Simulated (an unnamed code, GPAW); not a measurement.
# Optical response of a layer of MoS2 (model structure), part 2 of 2

Wanted: the polarisability per area and the absorbance of a MoS2 (model structure) sheet. The structure is a model built here, which may or may not match a known phase. The cell is first relaxed with the unnamed code.

GPAW 26.7.0; DFT, LDA, plane-wave PAW (GPAW data sets), scalar-relativistic, RPA, optical limit.

So far: The structure; Relaxation.

## (3) Ground state

The self-consistent density comes first; it also tells whether there is a gap, which decides the occupations and the need for a Drude term.

This step: DFT, LDA, plane-wave PAW (GPAW data sets), scalar-relativistic, ground state (GPAW 26.7.0).

The cell differs from the one that the last finished run ended in (c 29.917 → 19.119 Å).

Input file gs.py:

```python
from ase import Atoms
from ase.dft.bandgap import bandgap
from gpaw import GPAW, PW, FermiDirac

atoms = Atoms(['Mo', 'S', 'S'],
              cell=[[3.119280259981, 0.000000002893, 0.000000000000],
                    [-1.559640132496, 2.701375945220, 0.000000000000],
                    [0.000000000000, 0.000000000000, 19.118923620000]],
              scaled_positions=[[0.666666666667, 0.333333333333, 0.500000000000],
                                [1.000000000000, 1.000000000000, 0.581240188100],
                                [1.000000000000, 1.000000000000, 0.418759811900]],
              pbc=[True, True, False])
atoms.calc = GPAW(mode=PW(500), xc='LDA', kpts={'size': (8, 8, 1), 'gamma': True},
                  occupations=FermiDirac(0.05), maxiter=150, txt='gs.txt')
print('energy (eV)', atoms.get_potential_energy())
print('Fermi level (eV)', atoms.calc.get_fermi_level())
print('valence electrons', atoms.calc.get_number_of_electrons())
print('gap (eV)', bandgap(atoms.calc, output=None)[0])
print('direct gap (eV)', bandgap(atoms.calc, direct=True, output=None)[0])
atoms.calc.write('gs.gpw')
```

Started as:

```console
$ OMP_NUM_THREADS=1 python gs.py
```

Numbers of over 12 decimals in the logs are rounded to 6 here.

The program printed:

```text
__  _  _
 | _ |_)|_||  |
 |__||  | ||/\| - 26.7.0

Versions:
  Python: 3.12.14
  ASE:    3.29.0
  Numpy:  2.5.5
  Scipy:  1.18.1
  Libxc:  7.0.0

Input parameters:
  mode=PW(ecut=500.0),
  kpts=MonkhorstPack(size=(8, 8, 1), gamma=True),
  maxiter=150,
  occupations=Occupations(name='fermi-dirac', width=0.05, fixmagmom=False),
  xc=XC(name='LDA')

Diagonalizing LCAO Hamiltonian
Converting LCAO to pw mode

         S

       Mo
         S

Atoms  # Å, Bohr magnetons
|   | symbol |        x |        y |         z |    initial magnetic moments |
| 0 |     Mo | 1.559640 | 0.900459 |  9.559462 | ( 0.0000,  0.0000,  0.0000) |
| 1 |      S | 1.559640 | 2.701376 | 11.112687 | ( 0.0000,  0.0000,  0.0000) |
| 2 |      S | 1.559640 | 2.701376 |  8.006237 | ( 0.0000,  0.0000,  0.0000) |

Unit cell  # Å
| periodic |         x |        y |         z |   lengths |     angles |
|      yes |  3.119280 | 0.000000 |  0.000000 |  3.119280 |  90.000000 |
|      yes | -1.559640 | 2.701376 |  0.000000 |  3.119280 |  90.000000 |
|       no |  0.000000 | 0.000000 | 19.118924 | 19.118924 | 120.000000 |

Number of symmetries: 12
Symmetry operations  # r_c * U_cc + t_c -> r_c
|    | kind |            matrix            |
|  0 |  σ   |  1, 1, 0,  0,-1, 0,  0, 0, 1 |
|  1 |  C2  |  1, 1, 0,  0,-1, 0,  0, 0,-1 |
|  2 |  E   |  1, 0, 0,  0, 1, 0,  0, 0, 1 |
|  3 |  σ   |  1, 0, 0,  0, 1, 0,  0, 0,-1 |
|  4 |  C3  |  0, 1, 0, -1,-1, 0,  0, 0, 1 |
|  5 |  S3  |  0, 1, 0, -1,-1, 0,  0, 0,-1 |
|  6 |  σ   |  0,-1, 0, -1, 0, 0,  0, 0, 1 |
|  7 |  C2  |  0,-1, 0, -1, 0, 0,  0, 0,-1 |
|  8 |  σ   | -1, 0, 0,  1, 1, 0,  0, 0, 1 |
|  9 |  C2  | -1, 0, 0,  1, 1, 0,  0, 0,-1 |
| 10 |  C3  | -1,-1, 0,  1, 0, 0,  0, 0, 1 |
| 11 |  S3  | -1,-1, 0,  1, 0, 0,  0, 0,-1 |

BZ-sampling:
  Number of BZ points: 64
  Number of IBZ points: 10

  Monkhorst-Pack size: [8, 8, 1]
  Monkhorst-Pack shift: [0.0625, 0.0625, 0.0]

K-points  # in reciprocal-cell coordinates
|   |                                coordinates |     weight |
| 0 | (  0.00000000,   0.00000000,   0.00000000) | 0.01562500 |
| 1 | (  0.12500000,   0.00000000,   0.00000000) | 0.09375000 |
| 2 | (  0.25000000,  -0.12500000,   0.00000000) | 0.09375000 |
| 3 | (  0.25000000,   0.00000000,   0.00000000) | 0.09375000 |
| 4 | (  0.37500000,  -0.12500000,   0.00000000) | 0.18750000 |
| 5 | (  0.37500000,   0.00000000,   0.00000000) | 0.09375000 |
| 6 | (  0.37500000,   0.37500000,   0.00000000) | 0.09375000 |
| 7 | (  0.50000000,   0.25000000,   0.00000000) | 0.09375000 |
| 8 | (  0.50000000,   0.37500000,   0.00000000) | 0.18750000 |
| 9 | (  0.50000000,   0.50000000,   0.00000000) | 0.04687500 |

Plane wave coefficients: 4112
Cutoff: 500.0 eV

Spin-components: 1 (collinear spins)
Bands:           20
Projectors:      16
Spin-degeneracy: 2
Datatype:        complex128

Parallelization:
  kpt:    1
  domain: 1
  band:   1

Density:
  Valence electrons: 26.0
  Components: 1
  Grid points: [ 18  18 100]
  Charge: 0.0  # |e|

Potential:
  Grid points: [ 18  18 100]

species:
  Mo:
    name:    Molybdenum
    id:
    Z:       42.0
    valence: 14
    core:    28
    charge:  0.0  # [|e|]
    compensation charges:
      type: gauss
      rc: 0.38  # [Å]
      lmax: 2
    cutoffs:
      filter: 2.16  # [Å]
      core: 1.42  # [Å]
    projectors
    | kind |    occ | energy [eV] | rcut [Å] |
    |   4s |  2.000 |     -64.384 |    1.238 |
    |   5s |  1.000 |      -4.319 |    1.238 |
    |   4p |  6.000 |     -38.595 |    1.296 |
    |   5p |  0.000 |      -1.161 |    1.296 |
    |   4d |  5.000 |      -3.933 |    1.296 |
    |    d |        |      23.278 |    1.296 |

    Using partial waves for Mo as LCAO basis

  S:
    name:    Sulfur
    id:
    Z:       16.0
    valence: 6
    core:    10
    charge:  0.0  # [|e|]
    compensation charges:
      type: gauss
      rc: 0.24  # [Å]
      lmax: 2
    cutoffs:
      filter: 1.77  # [Å]
      core: 1.66  # [Å]
    projectors
    | kind |    occ | energy [eV] | rcut [Å] |
    |   3s |  2.000 |     -17.278 |    0.974 |
    |   3p |  4.000 |      -7.106 |    0.979 |
    |    s |        |       9.933 |    0.974 |
    |    p |        |      20.105 |    0.979 |
    |    d |        |       0.000 |    0.900 |

    Using partial waves for S as LCAO basis

Reference energy: -131668.980924  # eV

eigensolver:
  PPCG
  Converge bands: occupied
  niter=2

density mixing:
  MSR1-Mixer
  Pratt-step length: 0.05
  Maximum mixing coefficient: 0.75
  Old densities: 10
  SVD Regularization: 0.005
  Good broyden scale: 1.0
  Trust region scale: 1.0
  Backstep threshold: 4.0
  History deletion threshold: 6.0
  Fourier metric: weight=20.0, sigma=0.015

occupation numbers:
  Fermi-Dirac:
    width: 0.0500  # eV

poisson solver:
  ecut: 4000.0  # eV

xc functional:
  name: None

convergence criteria:
- Maximum [total energy] change in last 3 cyles: 0.0005 eV / valence electron
- Maximum integral of absolute [dens]ity change: 0.0001 electrons / valence electron
- Maximum integral of absolute [eigenst]ate change: 4e-08 eV^2 / valence electron
maximum number of iterations: 150

SCF iterations
|iter     |      energy | eigst |  dens |
|iter:   1||  -26.292558 | +0.39 |       |
|iter:   2||  -25.854033 | -1.11 | -1.00 |
|iter:   3||  -24.789009 | -0.95 | -1.06 |
|iter:   4||  -24.753400 | -1.93 | -1.54 |
|iter:   5||  -24.755398 | -2.60 | -1.84 |
|iter:   6||  -24.745286c| -2.97 | -2.04 |
|iter:   7||  -24.745322c| -4.52 | -3.00 |
|iter:   8||  -24.745321c| -5.62 | -3.45 |
|iter:   9||  -24.745322c| -6.69 | -4.33c|
|iter:  10||  -24.745322c| -7.50c| -4.96c|

Converged in 10 steps
Energy contributions relative to reference atoms: (reference = -131668.980924)

Energy contributions:
  Kinetic:           3.017235
  Coulomb:          -8.181395
  Zero:             -0.169755
  External:          0.000000
  Xc:              -19.411406
  Entropy:          -0.000000
  Spinorbit:         0.000000
  ----------------------------
  Free energy:     -24.745322
  Extrapolated:    -24.745322

dipole moment: (-7.045944, -19.008766, 0.000006)  # |e|*Ang

Fermi level: -0.770
Eigenvalues  # (at kpt = [0.000, 0.000, 0.000])
| band index |      eig [eV] | occ [0-2] |
|          0 |       -62.369 |     2.000 |
|        ... |               |           |
|          5 |       -14.589 |     2.000 |
|          6 |        -7.510 |     2.000 |
|          7 |        -4.325 |     2.000 |
|          8 |        -4.325 |     2.000 |
|          9 |        -3.600 |     2.000 |
|         10 |        -3.145 |     2.000 |
|         11 |        -3.145 |     2.000 |
|         12 |        -1.817 |     2.000 |
|         13 |         1.248 |     0.000 |
|         14 |         1.248 |     0.000 |
|         15 |         1.534 |     0.000 |
|         16 |         1.534 |     0.000 |
|         17 |         3.888 |     0.000 |
|         18 |         4.112 |     0.000 |
|         19 |         4.697 |     0.000 |

Gap: 2.140 eV
Transition (v -> c):
  (s=0, k=0, n=12, [0.00, 0.00, 0.00]) -> (s=0, k=6, n=13, [0.38, 0.38, 0.00])
Direct/indirect transitions are different
Direct gap: 2.165 eV
Transition at: (s=0, k=6, n=12, [0.38, 0.38, 0.00])
vacuum-level: 4.457  # V

--- standard output ---
energy (eV) -24.745322
Fermi level (eV) -0.770425
valence electrons 26.0
gap (eV) 2.140429
direct gap (eV) 2.164726
```

This step gave:

| Quantity | Value |
| --- | --- |
| energy | -24.75 eV |
| Fermi energy | -0.7704 eV |
| gap on the k-mesh | 2.140 eV |
| direct gap on the mesh | 2.165 eV |
| electrons | 26 |

There is a gap, 2.14 eV on this mesh (points off the mesh can give less), so no carriers' term is needed.

## (4) Bands for the response

The response needs many more empty bands than the density does.

This step: DFT, LDA, plane-wave PAW (GPAW data sets), scalar-relativistic, bands at fixed density (GPAW 26.7.0).

Input file nscf.py:

```python
from ase.dft.bandgap import bandgap
from gpaw import GPAW, FermiDirac

calc = GPAW('gs.gpw').fixed_density(kpts={'size': (24, 24, 1), 'gamma': True}, nbands=51, convergence={'bands': 45},
                                    occupations=FermiDirac(0.001), txt='nscf.txt')
print('gap (eV)', bandgap(calc, output=None)[0])
print('direct gap (eV)', bandgap(calc, direct=True, output=None)[0])
print('top band over the Fermi level (eV)', min(calc.get_eigenvalues(kpt=k)[44] for k in range(len(calc.get_ibz_k_points()))) - calc.get_fermi_level())
calc.write('full.gpw', mode='all')
```

Started as:

```console
$ OMP_NUM_THREADS=1 python nscf.py
```

The program printed:

```text
Diagonalizing LCAO Hamiltonian
Converting LCAO to pw mode
convergence criteria:
- Maximum integral of absolute [eigenst]ate change: 4e-08 eV^2 / valence electron
maximum number of iterations: 150

SCF iterations
|iter     |      energy | eigst |  dens |
|iter:   1||             | +3.43 |       |
|iter:   2||             | +2.08 |       |
|iter:   3||             | +1.19 |       |
|iter:   4||             | +0.23 |       |
|iter:   5||             | -0.66 |       |
|iter:   6||             | -1.54 |       |
|iter:   7||             | -2.34 |       |
|iter:   8||             | -3.14 |       |
|iter:   9||             | -3.88 |       |
|iter:  10||             | -4.59 |       |
|iter:  11||             | -5.22 |       |
|iter:  12||             | -5.81 |       |
|iter:  13||             | -6.27 |       |
|iter:  14||             | -6.75 |       |
|iter:  15||             | -7.15 |       |
|iter:  16||             | -7.51c|       |
SCF steps: 16
  __  _  _
 | _ |_)|_||  |
 |__||  | ||/\| - 26.7.0

Versions:
  Python: 3.12.14
  ASE:    3.29.0
  Numpy:  2.5.5
  Scipy:  1.18.1
  Libxc:  7.0.0

Input parameters:
  mode=PW(ecut=500.0),
  convergence={'bands': 45},
  gpts=array([ 18,  18, 100]),
  kpts=MonkhorstPack(size=(24, 24, 1), gamma=True),
  maxiter=150,
  nbands=51,
  occupations=Occupations(name='fermi-dirac', width=0.001, fixmagmom=False),
  parallel={},
  xc=XC(name='LDA')

--- standard output ---
gap (eV) 1.849184
direct gap (eV) 1.849184
top band over the Fermi level (eV) 17.642809
```

This step gave:

| Item | Value |
| --- | --- |
| gap on the k-mesh | 1.849 eV |
| direct gap on the mesh | 1.849 eV |

## (5) Dielectric function, RPA

Transitions between filled and empty bands, summed over the zone, give the optical response, so mesh, band count and broadening shape it.

The induced potential is part of this response.

This step: DFT, LDA, plane-wave PAW (GPAW data sets), scalar-relativistic, RPA, optical limit (GPAW 26.7.0).

Input file df.py:

```python
from gpaw.response.df import DielectricFunction

df = DielectricFunction('full.gpw', frequencies={'type': 'nonlinear', 'domega0': 0.03, 'omega2': 8},
                        ecut=30,
                        eta=0.15,
                        nbands=45,
                        truncation='2D',
                        txt='df.txt')
for direction in ['x', 'z']:
    df.get_polarizability(xc='RPA', direction=direction, filename=f'df_{direction}.csv')
```

Started as:

```console
$ OMP_NUM_THREADS=1 python df.py
```

The program printed:

```text
Using integrator: PointIntegrator
NonLinearFrequencyDescriptor(from 0.000 to 86.247 eV, 527 points)
Nonperiodic BCs:  [False False  True]
Using integrator: PointIntegrator
NonLinearFrequencyDescriptor(from 0.000 to 86.247 eV, 527 points)
Nonperiodic BCs:  [False False  True]

Calculating chi0 body with:
    Ground state adapter containing:
    Number of spins: 1
    Number of kpoints: 576
    Number of irreducible kpoints: 61
    Number of completely occupied states: 13
    Number of partially occupied states: 13

    Linear response parametrization:
    q_c: [0.0, 0.0, 0.0]
    Number of frequency points: 527
    Planewave cutoff: 30.0
    Number of bands: 45
    Number of planewaves: 71
    Broadening (eta): 0.15

Integrating chi0 body.

Symmetries of q_c:
    Direct symmetries (Uq -> q): 12
    Indirect symmetries (TUq -> q): 12
In total 24 allowed symmetries.

61 groups of equivalent kpoints. 89.409722% reduction.

Integral kind: spectral function

Calculating chi0 optical extensions with:
    Ground state adapter containing:
    Number of spins: 1
    Number of kpoints: 576
    Number of irreducible kpoints: 61
    Number of completely occupied states: 13
    Number of partially occupied states: 13

    Linear response parametrization:
    Number of frequency points: 527
    Planewave cutoff: 30.0
    Number of bands: 45
    Number of planewaves: 71
    Broadening (eta): 0.15
Integrating chi0 head and wings.

Symmetries of q_c:
    Direct symmetries (Uq -> q): 12
    Indirect symmetries (TUq -> q): 12
In total 24 allowed symmetries.

61 groups of equivalent kpoints. 89.409722% reduction.

Integral kind: spectral function wings
```

Read-outs, printed or worked out from the files:

- static polarisability along x: 6.118 Å
- strongest absorbance peak: 2.936 eV
- peak absorbance: 17.77 %

Some rows of df_x.csv (energy; Re and Im without local fields; Re and Im with them):

```text
0.000000, 6.416043, -0.000000, 6.117639, -0.000000
0.460735, 6.531038, 0.077921, 6.225495, 0.073003
0.943989, 6.945956, 0.194484, 6.613350, 0.181179
1.451455, 7.962502, 0.491910, 7.554727, 0.451160
1.984998, 9.444824, 2.738209, 8.964739, 2.455842
2.546682, 11.798217, 6.026162, 11.214096, 5.115870
3.138794, 3.035152, 9.741005, 3.688412, 10.241193
3.763875, 0.970029, 7.846611, 0.605002, 8.021643
4.424758, 0.122612, 7.217373, -0.358554, 6.993572
5.124608, -0.951939, 5.322291, -1.183440, 4.809086
5.866977, -0.974543, 4.251010, -0.916097, 3.752874
6.655862, -1.876703, 3.275939, -1.729086, 3.258660
7.495775, -1.281745, 1.728704, -1.335827, 1.649253
8.391833, -0.840456, 1.256447, -0.947904, 1.226665
9.349861, -0.071195, 1.633922, -0.338257, 1.431763
10.376517, 0.291151, 2.568172, 0.083537, 1.916103
11.479449, -1.428216, 1.974060, -1.106904, 1.771585
12.667487, -1.362212, 1.386041, -1.144081, 1.197818
13.950874, -1.228848, 1.178946, -0.920110, 0.998371
15.341572, -1.179317, 0.841127, -0.889444, 0.749198
16.853625, -1.044403, 0.443387, -0.711455, 0.445269
```

The absorbance of the free sheet, E ∥ x has structure finer than the step of the table below, so its rows give means over 1 eV, whole bins alone (the curve runs from 0 to 17.6 eV). Peaks (eV: height): 2.9: 17.8, 4.4: 16.4, 10.9: 14.0.

Values under the direct gap are tails of Lorentzian lines. Table of absorbance of the free sheet, E ∥ x by photon energy; means over each step:

| photon energy (eV) | absorbance of the free sheet, E ∥ x (%) |
| --- | --- |
| 1 | 0.164 |
| 2 | 2.94 |
| 3 | 15.0 |
| 4 | 15.6 |
| 5 | 13.7 |
| 6 | 12.2 |
| 7 | 10.3 |
| 8 | 7.20 |
| 9 | 7.26 |
| 10 | 9.14 |
| 11 | 13.1 |
| 12 | 10.4 |
| 13 | 8.38 |
| 14 | 7.95 |
| 15 | 6.73 |
| 16 | 5.86 |
| 17 | 4.79 |

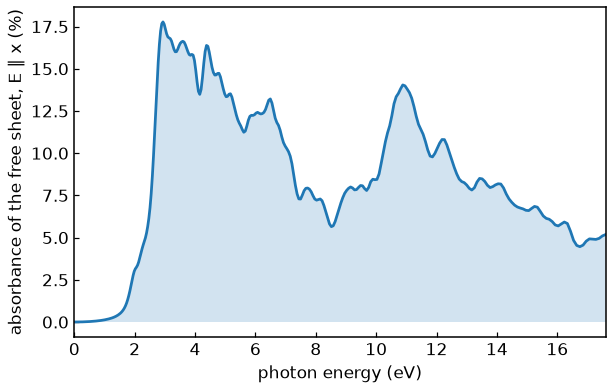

Absorbance of the free sheet, E ∥ x against photon energy.

Values under the direct gap are tails of Lorentzian lines. Table of Im polarisability per area by photon energy; read off at these points:

| photon energy (eV) | E ∥ x (Å) | E ∥ z (Å) |
| --- | --- | --- |
| 0.0 | 0 | 0 |
| 1.0 | 0.199 | 4.3e-4 |
| 2.0 | 2.49 | 0.00106 |
| 3.0 | 11.2 | 0.00627 |
| 4.0 | 7.11 | 0.0118 |
| 4.4 | 7.05 | 0.0161 |
| 5.0 | 4.91 | 0.0209 |
| 6.0 | 3.70 | 0.0317 |
| 7.0 | 2.61 | 0.0576 |
| 8.0 | 1.54 | 0.0632 |
| 9.0 | 1.47 | 0.0905 |
| 10.0 | 1.45 | 0.0748 |
| 11.0 | 2.32 | 0.0676 |
| 12.0 | 1.49 | 0.0983 |
| 13.0 | 1.07 | 0.116 |
| 14.0 | 1.000 | 0.115 |
| 15.0 | 0.743 | 0.154 |
| 16.0 | 0.596 | 0.189 |
| 17.0 | 0.471 | 0.220 |

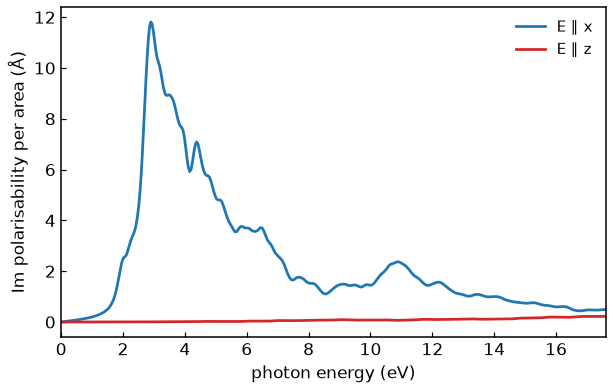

Im polarisability per area against photon energy.

The Re polarisability per area by photon energy:

| photon energy (eV) | E ∥ x (Å) | E ∥ z (Å) |
| --- | --- | --- |
| 0 | 6.12 | 0.375 |
| 1 | 6.68 | 0.376 |
| 2 | 8.94 | 0.381 |
| 3 | 5.01 | 0.391 |
| 4 | -0.282 | 0.396 |
| 5 | -1.26 | 0.401 |
| 6 | -0.963 | 0.423 |
| 7 | -1.77 | 0.430 |
| 8 | -1.09 | 0.434 |
| 9 | -0.335 | 0.430 |
| 10 | -0.0696 | 0.422 |
| 11 | -0.737 | 0.452 |
| 12 | -0.906 | 0.457 |
| 13 | -1.03 | 0.476 |
| 14 | -0.928 | 0.502 |
| 15 | -0.880 | 0.536 |
| 16 | -0.833 | 0.543 |
| 17 | -0.688 | 0.579 |

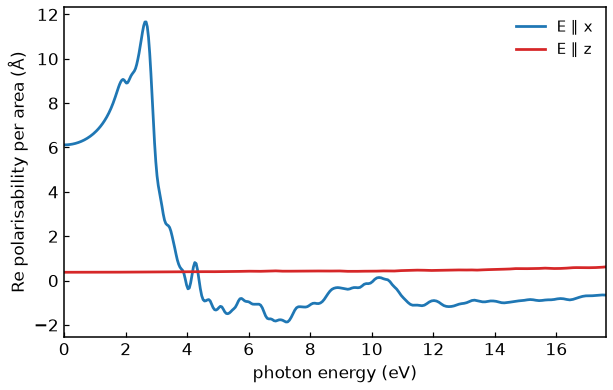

Re polarisability per area, plotted against photon energy.

## (6) Results

- static polarisability along x: 6.12 Å
- strongest absorbance peak: 2.94 eV
- peak absorbance: 17.8 %

**Reading.** At this level (LDA, RPA) the MoS2 sheet has a static in-plane polarisability of 6.12 Å and absorbs 4.4 % of green light at normal incidence. In the base run the highest peak of the absorbance is 17.8 % of normally incident light, at 2.94 eV (E ∥ x, up to 18 eV). On the mesh the gap is 1.85 eV and the least direct gap 1.85 eV. Excitons and phonon-assisted transitions are missing; LDA gaps are as a rule too small, which pulls the onset down and the polarisability up. The sum runs over mesh points, so small or evenly spaced maxima can still be ripples of the mesh. The curves end at 18 eV, about where the summed bands run out. GPAW gives the polarisability directly, with the Coulomb interaction cut off across the sheet. In this version of GPAW the matrix elements of the optical limit are incomplete, which can lower ε − 1 by up to a tenth where first-row anions or d states rule, and shift it by more in d metals. Besides steps told in other documents, this task had 1 step that the program refused or didn't finish; those not told in a step above aren't shown.

[Machine, clock and banner lines and Python warnings are left out of the logs.]

[Logs are printed without paths, hosts, clocks, repeated set-up lines and the standing remarks that a program may print on its own settings, such as how far it seeks lower states.]

[Hosts, paths, dates, database ids (printed as entryN), source tags and the programs' standing remarks are cut or masked in the printed files.]
